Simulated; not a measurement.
# EuSi3Rh: which magnetic order is lowest, part 2 of 2

Aim: find out whether EuSi3Rh carries moments, and which collinear order costs least.

Plane-wave spin-polarised DFT; first run at PBEsol with U = 7.8 eV on Eu f; each input names its own settings.

So far. Step 2 (Start 1: ferro +): The run ends ferromagnetic, with moments up to 6.87 μB. Step 3 (Order 2, typed as antiferro q=(0,0,1/2) +−): The run ends antiferromagnetic, with moments up to 6.87 μB, 0.235 meV an atom below the first run in free energy.

In doubt: couplings from runs with rigid moments are approximate, which bears on exchange couplings and what follows from them.

**4. Start 3: antiferro q=(1/2,1/2,1/2) +−**

Level of this step: PBEsol with U = 7.8 eV on Eu f; plane-wave spin-polarised DFT, collinear, default PAW files, self-consistent single point.

The density is converged from the given moments; the state reached depends on that start.

This order needs a doubled cell of 10 atoms.

This run holds the same structure in another cell (a 5.770 → 11.540 Å, b 5.770 → 9.885 Å, c 11.540 → 4.211 Å, α 137.2 → 90.0°, β 137.2 → 68.6°, γ 62.1 → 31.1°).

Input file input.yaml:

```yaml
crystal:
  lattice:
    - [-4.21082558, 4.21082558, 9.88495708]
    - [0.0, 0.0, 9.88495708]
    - [0.0, 4.21082558, 0.0]
  atoms:
    - { symbol: Eu, position: [0.0, 0.00259522, 0.0], spin: 7.0 }
    - { symbol: Eu, position: [0.5, 0.00259522, 0.0], spin: -7.0 }
    - { symbol: Si, position: [0.0, 0.41406473, 0.0] }
    - { symbol: Si, position: [0.5, 0.41406473, 0.0] }
    - { symbol: Si, position: [0.5, 0.76334815, 0.5] }
    - { symbol: Si, position: [0.0, 0.76334815, 0.5] }
    - { symbol: Si, position: [0.0, 0.26334815, 0.5] }
    - { symbol: Si, position: [0.5, 0.26334815, 0.5] }
    - { symbol: Rh, position: [0.0, 0.65464475, 0.0] }
    - { symbol: Rh, position: [0.5, 0.65464475, 0.0] }
magnetization:
  spin_polarized: true
kpoints:
  mp_grid: { grid: [6, 12, 12] }
hamiltonian:
  xc: pbesol
  hubbard:
    sites: [{ species: Eu, l: f, u_eff: 7.8 }]
    projectors: ortho-atomic
scf:
  occupations: { method: fermi_dirac, width: 0.05 }
  lower_state_search: "off"
checkpoint:
  write: ground.run
  compress: false
  write_wavefunctions: false
  write_every: 100000
```

Started as:

```
$ dft run input.yaml --threads 4 --pin off --max-ram 8192MiB --backend cpu --events-out ev --progress --plain --runs-dir out
```

Numbers of over 12 decimals in the logs are rounded to 6 here.

The program printed:

```text
[...]
Free energy (F): -33741.924471 eV
[...]
Internal energy: -33741.898256 eV  (E = F + TS)
E sigma→0 (E₀):  -33741.911363 eV
Entropy (-TS):   -0.026214 eV (-2.621 meV/atom)
Fermi energy:    12.597679 eV
[...]
Occupation matrices written to <dir>
[key lines of the parts left out:]
SCF converged after 18 iterations
Magnetization: 0.0000 μB (46.0000 up, 46.0000 down)
```

It took 67 s on 4 threads of Arm Neoverse V1, shared host; peak memory 1.8 GiB.

Site moment by atom:

```csv
atom,site moment (μB)
Eu1,6.87
Eu2,-6.87
Si3,0.01
Si4,-0.01
Si5,0.01
Si6,-0.01
Si7,0.01
Si8,-0.01
Rh9,0.00
Rh10,0.00
```

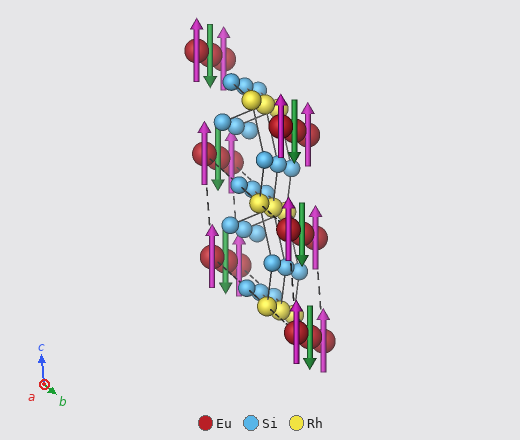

Site moment as arrows, the longest 6.87 μB. Up and down stand for the sign. Arrows give size and sign along the axis of quantisation, drawn up and down the page. The two directions have two colours. 1×1×2 cells are drawn. Some periodic images of atoms are drawn too.

The run ends antiferromagnetic, with moments up to 6.87 μB, 0.712 meV an atom below the first run in free energy.

**5. Start 4: antiferro q=(0,1/2,0) +−**

A self-consistent run from these starting moments shows which magnetic state they lead to.

The cell is doubled to 10 atoms to hold this order.

This run holds the same structure in another cell (a 11.540 → 5.770 Å, b 9.885 → 11.540 Å, c 4.211 → 5.770 Å, α 90.0 → 137.2°, β 68.6 → 137.2°, γ 31.1 → 62.1°).

input.yaml, the sections that differ from step 4:

```yaml
crystal:
  lattice:
    - [-2.10541279, 2.10541279, 4.94247854]
    - [4.21082558, -4.21082558, 9.88495708]
    - [2.10541279, 2.10541279, -4.94247854]
  atoms:
    - { symbol: Eu, position: [0.00259522, 0.00129761, 0.0], spin: 7.0 }
    - { symbol: Eu, position: [0.00259522, 0.50129761, 0.0], spin: -7.0 }
    - { symbol: Si, position: [0.41406473, 0.207032365, 0.0] }
    - { symbol: Si, position: [0.41406473, 0.707032365, 0.0] }
    - { symbol: Si, position: [0.26334815, 0.381674075, 0.5] }
    - { symbol: Si, position: [0.26334815, 0.881674075, 0.5] }
    - { symbol: Si, position: [0.76334815, 0.131674075, 0.5] }
    - { symbol: Si, position: [0.76334815, 0.631674075, 0.5] }
    - { symbol: Rh, position: [0.65464475, 0.327322375, 0.0] }
    - { symbol: Rh, position: [0.65464475, 0.827322375, 0.0] }
kpoints:
  mp_grid: { grid: [12, 6, 12] }
# magnetization, hamiltonian, scf, checkpoint: as in step 4
```

The program printed:

```text
[...]
Crystal: 10 atoms, lattice volume = 175.271 Å³
Basis set: ecut = 420 eV, 3389 PW (Γ)
Bands: 64, of which v1, the nominal top of the filled ones, is band 46 counted from 1 (45 counted from 0)
Symmetry: 2 space group operations
[...]
k-points: 242 of 864 (time reversal used)
[...]
Starting moments: Σ|m| = 14 μB on 2 of 10 sites
[...]
Free energy (F): -33741.918195 eV
[...]
Internal energy: -33741.890839 eV  (E = F + TS)
E sigma→0 (E₀):  -33741.904517 eV
Entropy (-TS):   -0.027356 eV (-2.736 meV/atom)
Fermi energy:    12.602599 eV
[...]
Occupation matrices written to <dir>
[key lines of the parts left out:]
SCF converged after 18 iterations
Magnetization: 0.0000 μB (46.0000 up, 46.0000 down)
```

It took 2.5 min on 4 threads; peak memory 3.8 GiB.

The run ends antiferromagnetic, with moments up to 6.87 μB, 0.0846 meV an atom below the first run in free energy.

**6. The states side by side**

Lowest of the starts tried; no proof of the ground state. Ranking, by row:

```csv
typed order,final state,order kept,energy over the lowest (meV an atom),energy (meV a magnetic atom),largest moment (μB),net moment (μB a cell),atoms
"antiferro q=(1/2,1/2,1/2) +-",antiferromagnetic,yes,0,0,6.871,0,10
"antiferro q=(0,0,1/2) +-",antiferromagnetic,yes,0.477,2.386,6.875,0,10
"antiferro q=(0,1/2,0) +-",antiferromagnetic,yes,0.628,3.138,6.871,0,10
ferro +,ferromagnetic,yes,0.712,3.561,6.866,6.96,5
```

**7. Against a Heisenberg model**

Couplings from a run on the lowest state (rigid moments), the nearest shells, then any above a tenth of the largest J:

```csv
pair,distance (Å),mean J (meV),range within the shell (meV)
Eu–Eu,4.21,0.117,0
Eu–Eu,5.77,-0.0498,0
Eu–Eu,5.96,0.0429,0
Eu–Eu,8.29,-0.0698,0
Eu–Eu,8.42,0.0154,0
Eu–Eu,9.42,-0.0146,0
Eu–Eu,9.88,0.103,0
Eu–Eu,10.21,-0.0200,0
Eu–Eu,10.74,0.0175,0
```

With E = −Σ J e·e over ordered pairs, summed pair by pair out to 11.82 Å, the orders cost (meV a magnetic atom):

```csv
typed order,self-consistent,from the couplings
"antiferro q=(1/2,1/2,1/2) +-",0.0,0.0
"antiferro q=(0,0,1/2) +-",2.4,2.6
"antiferro q=(0,1/2,0) +-",3.1,2.9
ferro +,3.6,3.3
```

**8. What came out**

* lowest state found: antiferromagnetic (typed antiferro q=(1/2,1/2,1/2) +−)
* largest site moment in that state: 6.87 μB
* net moment a cell in that state: 0 μB
* next state: antiferromagnetic, 2.39 meV a magnetic atom higher

Of the runs that finished, the antiferromagnetic state from the start «antiferro q=(1/2,1/2,1/2) +−» lies lowest, with moments up to 6.87 μB, 2.4 meV a magnetic atom below the next, another antiferromagnetic state. The moments on Eu change by no more than 1 % between the orders, so they keep their size. The couplings rank the orders as the self-consistent runs do; the largest miss is 0.258 meV, on an order at 2.39 meV.

To bear in mind: Only free energies at a smearing of 0.05 eV are compared; with states at the Fermi level the differences shift at zero width. Only 4 distinct end states were reached, which is no proof of the ground state: further patterns and wavevectors are not in the ranking. The cell is a computed entry of a database, at its computed volume; whether it is the phase that this substance takes at low temperature was not checked, so the results belong to this structure alone. The program's own search for lower states was off in the run that this rests on. The 4f shell is half filled, so it carries no orbital moment to first order.

[Logs and program files are shortened in this print: banners, set-up blocks, solver, clock and traceback lines can be left out without a mark of their own.]

[Logs are printed without paths, hosts, clocks, repeated set-up lines and the standing remarks that a program may print on its own settings, such as how far it seeks lower states.]

[Hosts, paths, dates, database ids (printed as entryN), source tags and the programs' standing remarks are cut or masked in the printed files.]

[Where a cell is said to come from a database of computed structures, the database is the Materials Project.]
